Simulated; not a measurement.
# Relaxation around an H interstitial in CdS

An H interstitial in CdS, a crystal with space group F4̄3m: neutral, in a supercell of 55 atoms whose total spin moment was set to 1 μB. The atoms were relaxed with r²SCAN.

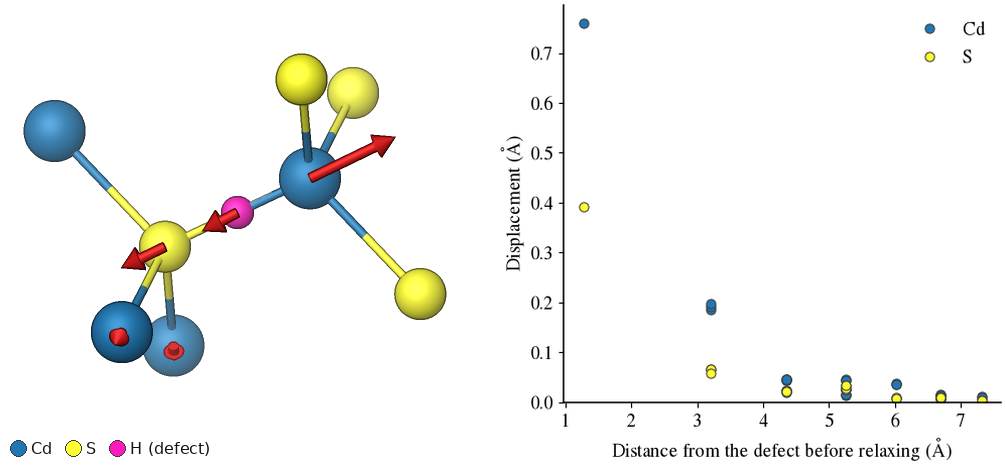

Left: the surroundings of the defect before relaxing, with arrows 2 times as long as the displacements. Right: how far each other atom moves.

The nearest neighbours of the H atom are one Cd and one S. Their distance from it grows from 1.27 to 1.85 Å on average. They don't all do so alike: afterwards they lie between 1.34 and 2.35 Å away. H itself leaves the site's centre by 0.32 Å. The largest displacement of another atom is 0.76 Å; beyond 6.2 Å, half the shortest distance between a defect and its periodic image, no atom moves by more than 0.02 Å.

Run time: 13 min on 4 threads of Arm Neoverse V2, shared host (relaxation of atoms, r2SCAN, spin-polarised, Cd27HS27, 55 atoms, k-mesh 1×1×1, cutoff 500 eV).
